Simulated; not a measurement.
# Ru_Al in Al2O3 (R-3c), charge +1, part 2 of 2

How does the lattice of Al2O3 (R-3c) respond to Ru_Al at charge +1, and which states lie at the filling edge? The model is a cell of 80 host atoms with 1 Al taken out and 1 Ru put in.

Plane-wave PAW DFT, PBEsol; relaxation and single points of a defect supercell at fixed charge in a uniform background.

So far: The structure; Relaxing the atoms, PBEsol.

## (2) Relaxing the atoms, PBEsol (continued)

Level of this step: plane-wave PAW DFT, PBEsol; relaxation of all atoms of a defect supercell at fixed charge in a uniform background; PAW set soft_1.

Step by step:

| step | energy less that of the first step (eV) | largest force component (eV/Å) |
| --- | --- | --- |
| 1 | 0.0000 | 2.6912 |
| 2 | -2.1471 | 1.4047 |
| 3 | -2.9326 | 0.3772 |
| 4 | -2.8446 | 0.8270 |
| 5 | -2.9647 | 0.0872 |
| 6 | -2.9654 | 0.1763 |
| 7 | -2.9678 | 0.0539 |
| 8 | -2.9686 | 0.0222 |
| 9 | -2.9688 | 0.0121 |

Relaxation step 4 was tried and not accepted.

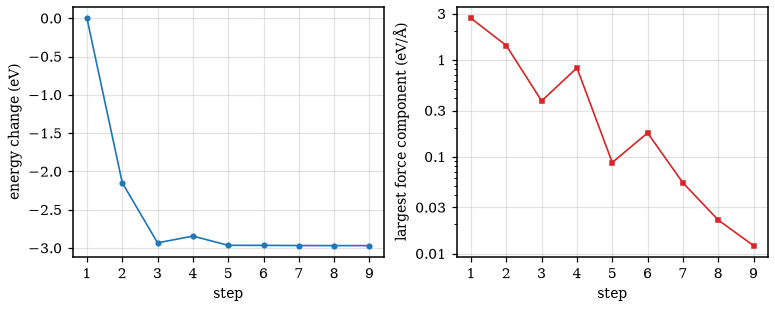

Energy and largest force along the relaxation.

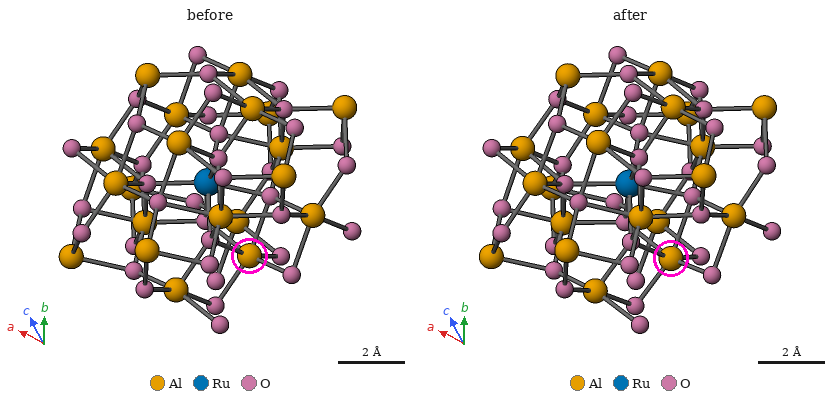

Before and after: the atoms that start within 5 Å of the centre. Al1, which moves most, is ringed if it is among them.

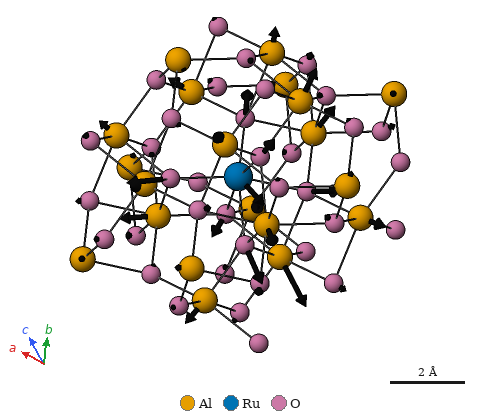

Displacements in the relaxation from the typed sites near the centre, exaggerated, the mean shift taken out; the longest in the cell stands for 0.10 Å.

The atoms that moved most (Å, from the sites as typed, ahead of the random displacement, the mean shift of all atoms taken out):

| atom | dx | dy | dz | length |
| --- | --- | --- | --- | --- |
| Al1 | 0.000 | 0.015 | -0.098 | 0.099 |
| O20 | -0.029 | -0.076 | 0.014 | 0.082 |
| O47 | 0.006 | 0.058 | -0.057 | 0.081 |
| O49 | 0.071 | 0.006 | 0.034 | 0.079 |
| O25 | -0.054 | -0.035 | -0.044 | 0.078 |
| Al63 | 0.006 | 0.063 | -0.010 | 0.064 |
| Al53 | 0.055 | -0.025 | 0.016 | 0.062 |
| Al33 | -0.050 | -0.036 | 0.009 | 0.062 |

The largest force component ends at 0.0121 eV/Å, within the tolerance of 0.02 eV/Å. The energy fell by 2.97 eV, counted from the randomly displaced start.

Neighbours of Ru2 at the end:

| atom | distance (Å) |
| --- | --- |
| O26 | 1.918 |
| O20 | 1.963 |
| O49 | 1.980 |
| O18 | 1.982 |
| O25 | 1.993 |
| O47 | 2.013 |
| Al1 | 2.695 |
| Al33 | 2.839 |
| Al63 | 2.847 |
| Al53 | 2.861 |

## (3) Single point on the relaxed structure

The relaxed structure is kept and the sampling changed to a 2×2×2 shifted mesh. This run also reports how far each state near the gap is spread, and the spin density at the nuclei.

The sampling is now a 2×2×2 shifted mesh.

Input file qp1_M2.point/input.yaml:

```yaml
crystal:
  checkpoint: "../qp1_M2.relax.run"
  host: checkpoint
total_charge: 1
basis:
  ecutwfc: 420
  xc_grid: 2
hamiltonian:
  xc: pbesol
  pseudopotentials: { kind: paw, paw: { folder: soft_1 }, xc_functional: pbe }
kpoints:
  mp_grid: { grid: [2, 2, 2], shift: [0.5, 0.5, 0.5] }
magnetization:
  spin_polarized: true
  initial_magnetization: 2
  spin_locking: { lock_magnetization: hard }
scf:
  occupations: { method: fermi_dirac, width: 0.01 }
  max_iter: 60
output:
  forces: true
  eigenvalues: true
  charged_corrections:
    epsilon: [3.29, 3.29, 3.26]
    static_epsilon: [9.66, 9.66, 11.75]
    defect_position: [0.426023, 0.426023, 0.426023]
  eigenstates: { localisation: true }
  populations: true
  efg: {}
checkpoint:
  read: "../qp1_M2.relax.run"
  write: "../qp1_M2.point.run"
  compress: false
  write_wavefunctions: false
  write_every: 100000
```

On the command line:

```
dft run input.yaml --threads 4 --pin off --max-ram 15073MiB --backend cpu --events-out ev --progress --plain --runs-dir out
```

Numbers of over 12 decimals in the logs are rounded to 6 here.

The log of the run:

```text
[...]
crystal.checkpoint: the structure is that of <dir>, a `relax` run, at its step 9: its result, under pbesol at a charge of 1 e; 80 atoms read, 1 with a starting moment; crystal.structure_sha256 for this input is
Ru: output.efg is read without spin–orbit coupling, which moves field gradients at and beside such atoms by some per cent and up to a factor of two; PAW files take it under magnetization.noncollinear and magnetization.spin_orbit
[...]
Crystal: 80 atoms, lattice volume = 684.717 Å³
Basis set: ecut = 420 eV, 13355 PW (Γ), exchange–correlation on 144×144×144 points (8 copies of the dense FFT grid, shifted against one another)
Bands: 279, of which v1, the nominal top of the filled ones, is band 198 counted from 1 (197 counted from 0)
Symmetry: 1 space group operations
[...]
k-points: 4 of 8 (time reversal used)
[...]
Stability of the state it starts from, as read at its close in the collinear treatment: not read negative (Ritz values of 1 − χ₀K, real part plus size of imaginary part, from 0.26 to 0.33, by its mixing steps under no symmetry); [...]
Starting moments: Σ|m| = 2 μB on 1 of 80 sites; this step starts from the density that it was given
[...]
iter 1 solved again at ethr=2.50e-7 eV; its pass at ethr=3.10e-3 eV (dr2=9.89e-4 eV) is discarded
[...]
SCF iter   9: F=-49126.001261 eV  HF=-49126.001261 eV  |F-HF|=1.14e-8  |Δ(HF+E_count)|=   5.38e-9  Δρ=1.66e-6 (↑6.91e-7 ↓1.66e-6)  dr2=1.74e-8  dr2_m=3.67e-9  M=2.000 μB ∫|m|=2.087 μB  ethr=4.12e-12  ⟨swp⟩=3.5  Hψ=5444  notcnv=0
SCF 1 converged in 9 iterations: F = -49126.001261 eV  dr2 = 1.74e-8
[...]
SCF converged after 9 iterations
[...]
Magnetization: 2.0000 μB (199.0000 up, 197.0000 down)
Absolute magnetization: 2.0931 μB (∫|ρ↑−ρ↓|, with the PAW one-centre terms)
[...]
Per-site moments (μB) at R_I (Å): [(0.000620884, 0.752383), (1.042299, 0.791074), (6.65710322771422e-5, 0.767040), [... 77 left out ...]
Free energy (F): -49126.001261 eV
[...]
Internal energy: -49126.000459 eV  (E = F + TS)
E sigma→0 (E₀):  -49126.000860 eV
Entropy (-TS):   -0.000802 eV (-0.010 meV/atom)
Fermi energy:    9.589448 (↑ 10.689200, ↓ 9.589448) eV
[...]
--- Forces (eV/Å), atoms counted from 1 ---
  atom   1  Al     0.00101063     0.00192776     0.00147638
  atom   2  Ru     0.02207949    -0.00850109    -0.03079756
  [... 15 atoms left out ...]
  atom  18  O      0.00692505    -0.00486569    -0.00420203
  [... 1 atom left out ...]
  atom  20  O     -0.00539552     0.01065907     0.02450972
  [... 4 atoms left out ...]
  atom  25  O      0.00480517     0.00162201    -0.00175274
  atom  26  O      0.00336232     0.01925311     0.02892508
  [... 6 atoms left out ...]
  atom  33  Al     0.00237931     0.00569494     0.00798049
  [... 13 atoms left out ...]
  atom  47  O     -0.01070874     0.00215869    -0.00129670
  [... 1 atom left out ...]
  atom  49  O     -0.01820864    -0.01216413     0.00266586
  [... 3 atoms left out ...]
  atom  53  Al    -0.00793748     0.00187580     0.00677276
  [... 27 atoms left out ...]
  max |Σ_I F_I| component: 3.59e-5 eV/Å
--- PAW observables at the nuclei: V_zz in 10²¹ V/m², potentials from the cell's mean, atoms counted from 1 ---
  atom   1  Al V_zz =    +1.786109   η = 0.0519   by run symmetry: allowed
            electrostatic potential = -1231.500478 V   contact ρ = 10082.007313 e/Å³   contact ρ_s (e/Å³): all electrons +0.036030, valence +0.036671
  atom   2  Ru V_zz =   +20.003082   η = 0.4422   by run symmetry: allowed
[...]
atom  18  O  V_zz =    -4.660504   η = 0.9178   by run symmetry: allowed
[...]
atom  20  O  V_zz =    +5.447861   η = 0.2008   by run symmetry: allowed
[...]
atom  25  O  V_zz =    +4.897786   η = 0.7997   by run symmetry: allowed
[...]
atom  26  O  V_zz =    +4.739334   η = 0.9004   by run symmetry: allowed
[...]
atom  33  Al V_zz =    -0.604643   η = 0.2399   by run symmetry: allowed
[...]
atom  47  O  V_zz =    -5.800602   η = 0.6703   by run symmetry: allowed
[...]
atom  49  O  V_zz =    -6.123837   η = 0.8923   by run symmetry: allowed
[...]
atom  53  Al V_zz =    -0.702318   η = 0.1581   by run symmetry: allowed
[...]
F Makov-Payne    = n/a  (the rows are of the electrons' constant alone; dft place-levels tells what screens the charge)
[...]
--- Band table (eV; the first three rows and the last of 8) ---
[...]
[... further k-points left out ...]
--- Löwdin populations: 80 sites ---
  site symbol       q [e]    m [muB]
     0     Al      1.7533     0.0069
     1     Ru     14.5843     1.4741
  [... 15 atoms left out ...]
    17      O      6.6835     0.0664
  [... 1 atom left out ...]
    19      O      6.6804     0.0795
  [... 4 atoms left out ...]
    24      O      6.6861     0.0462
    25      O      6.6558     0.1415
  [... 6 atoms left out ...]
    32     Al      1.7581     0.0010
  [... 13 atoms left out ...]
    46      O      6.7006     0.0209
  [... 1 atom left out ...]
    48      O      6.6949     0.0566
  [... 3 atoms left out ...]
    52     Al      1.7558     0.0050
  [... 27 atoms left out ...]
  spilling = 0.007614 (of n_electrons = 396.000000)
```

Wall time 2.4 min (4 threads of Arm Neoverse V2, shared host); peak memory 4.1 GiB.

The column dr2 measures how far the density is from self-consistency, as an energy; F and HF (Harris–Foulkes) agree once it is small.

Under PBEsol at a 2×2×2 shifted mesh the largest force component on this structure is 0.03 eV/Å.

From eigenstates.tsv, first k-point; energies on the run's zero. The participation number counts the atoms that a state is spread over, of 80; bands count from 0.

| spin | band | energy (eV) | occupation | participation | largest share on | share |
| --- | --- | --- | --- | --- | --- | --- |
| down | 191 | 7.544 | 1.00 | 39.7 | O15 | 0.05 |
| down | 192 | 7.553 | 1.00 | 36.0 | O39 | 0.07 |
| down | 193 | 7.575 | 1.00 | 29.4 | O35 | 0.06 |
| down | 194 | 7.725 | 1.00 | 48.7 | O69 | 0.03 |
| down | 195 | 7.740 | 1.00 | 47.6 | O37 | 0.03 |
| down | 196 | 9.537 | 0.99 | 2.3 | Ru2 | 0.64 |
| down | 197 | 9.639 | 0.01 | 2.4 | Ru2 | 0.64 |
| down | 198 | 9.769 | 0.00 | 2.4 | Ru2 | 0.64 |
| down | 199 | 12.852 | 0.00 | 2.9 | Ru2 | 0.56 |
| down | 200 | 12.891 | 0.00 | 2.8 | Ru2 | 0.57 |
| down | 201 | 14.189 | 0.00 | 79.0 | Al1 | 0.02 |
| up | 193 | 7.570 | 1.00 | 29.0 | O35 | 0.06 |
| up | 194 | 7.713 | 1.00 | 48.0 | O69 | 0.03 |
| up | 195 | 7.733 | 1.00 | 46.7 | O37 | 0.04 |
| up | 196 | 8.478 | 1.00 | 3.6 | Ru2 | 0.51 |
| up | 197 | 8.585 | 1.00 | 3.3 | Ru2 | 0.53 |
| up | 198 | 9.030 | 1.00 | 2.7 | Ru2 | 0.60 |
| up | 199 | 12.358 | 0.00 | 3.0 | Ru2 | 0.54 |
| up | 200 | 12.398 | 0.00 | 3.1 | Ru2 | 0.53 |
| up | 201 | 14.172 | 0.00 | 79.0 | Al1 | 0.02 |
| up | 202 | 15.646 | 0.00 | 77.7 | Al1 | 0.02 |
| up | 203 | 16.699 | 0.00 | 70.6 | Al1 | 0.03 |

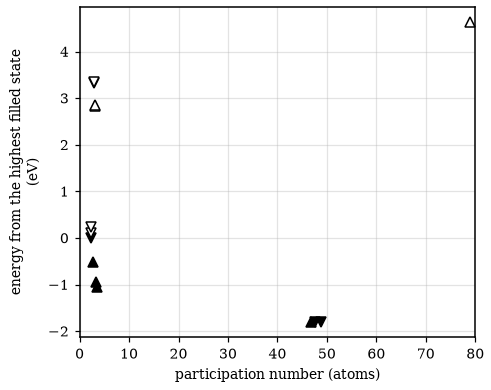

States next to the filling edge at the first k-point: energy against spread. Filled marks are occupied, open marks empty; triangles up and down are the spins.

Under PBEsol at the first k-point of a 2×2×2 shifted mesh, the highest filled state is spin down, spread over 2 of 80 atoms, and the lowest empty one, 0.10 eV above it, is spin down, spread over 2 of 80 atoms.

Valence electrons by atom (Löwdin), nearest atoms first, with the excess over far atoms of the same element, which can also hold differences between inequivalent host sites (the log counts sites from 0):

| atom | distance from the centre (Å) | electrons | excess |
| --- | --- | --- | --- |
| Ru2 | 0.06 | 14.584 | - |
| O26 | 1.90 | 6.656 | -0.114 |
| O20 | 1.94 | 6.680 | -0.090 |
| O49 | 1.94 | 6.695 | -0.075 |
| O18 | 2.01 | 6.684 | -0.086 |
| O25 | 2.04 | 6.686 | -0.084 |
| O47 | 2.05 | 6.701 | -0.069 |
| Al1 | 2.75 | 1.753 | 0.016 |

The largest moments in the atoms' spheres: Ru2 1.04, O26 0.12, O20 0.06, O18 0.05, O49 0.05, O25 0.04 μB.

Contact couplings A = (2/3) μ0 ge μB gN μN ρs / (2S h), for each element's most abundant magnetic isotope:

| atom | isotope | distance from the centre (Å) | contact spin density (e/Å³) | A (MHz) |
| --- | --- | --- | --- | --- |
| Ru2 | 101Ru | 0.06 | -3.01 | 51.4 |
| Al53 | 27Al | 2.85 | 0.121 | 10.5 |
| Al63 | 27Al | 2.86 | 0.0965 | 8.3 |
| Al21 | 27Al | 3.28 | 0.0785 | 6.8 |
| Al34 | 27Al | 3.54 | 0.0605 | 5.2 |
| Al64 | 27Al | 3.55 | 0.0508 | 4.4 |
| Al1 | 27Al | 2.75 | 0.0360 | 3.1 |
| Al14 | 27Al | 3.54 | 0.0347 | 3.0 |
| Al41 | 27Al | 3.27 | 0.0321 | 2.8 |
| Al24 | 27Al | 3.54 | 0.0277 | 2.4 |

## (4) Outcome

```json
{
 "charge": "+1",
 "total moment": "2.00 μB, locked in the input",
 "energy gained in the first finished relaxation of this state as set up": "2.97 eV, from the randomly displaced start",
 "largest displacement from the ideal sites": "0.10 Å",
 "neighbours of Ru2": "O 1.92, O 1.96, O 1.98, O 1.98, O 1.99, O 2.01 Å",
 "correction by place-levels, image charge and alignment (PBEsol)": "0.51 eV",
 "move of Ru2 off its site": "0.06 Å",
 "highest filled state at the first k-point": "spin down, spread over 2 of 80 atoms",
 "lowest empty state at the first k-point": "0.10 eV above it, spin down, spread over 2 of 80 atoms",
 "largest moment in an atom's sphere": "1.04 μB on Ru2",
 "largest contact hyperfine coupling": "51 MHz (101Ru, Ru2)"
}
```

In words: At charge +1 the cell relaxes by 2.97 eV from its start (a figure that depends in part on that start) in its first finished relaxation; after the last one (PBEsol) atoms stand up to 0.10 Å from the ideal sites; at the first k-point the highest filled state is spread over 2 of 80 atoms and the lowest empty one lies 0.10 eV above it. place-levels (PBEsol) holds charge +1 at 2 μB (lowest), 0 μB (0.47 eV over the lowest) and 4 μB (2.06 eV over the lowest), and puts (+2/+1) at 0.82 eV and (+1/0) at 1.93 eV above the valence top, with a gap of 6.04 eV. The energy fell by 2.969 eV from the randomly displaced start; against the sites as typed, Al1 ends farthest off, by 0.10 Å, once the mean shift is taken out. Against a neutral run at the same places, place-levels reads the difference in charge as narrow (1.10 Å where it is widest against the cell, wide from 1.36 Å); the carrier so read can be that of either run. What this leaves open: PBEsol makes the gap too small and tends to spread out bound carriers; spin–orbit coupling, which can matter with heavy atoms, is left out.

[Logs are printed without paths, hosts, clocks, repeated set-up lines and the standing remarks that a program may print on its own settings, such as how far it seeks lower states.]

[Hosts, paths, dates, database ids (printed as entryN), source tags and the programs' standing remarks are cut or masked in the printed files.]

[A defect's name tells the site on which it was built; relaxed atoms can leave that site.]

[For some hosts the program warned that the k-mesh of the response run may be too coarse for force constants and the static dielectric constant; such warnings are not shown here.]
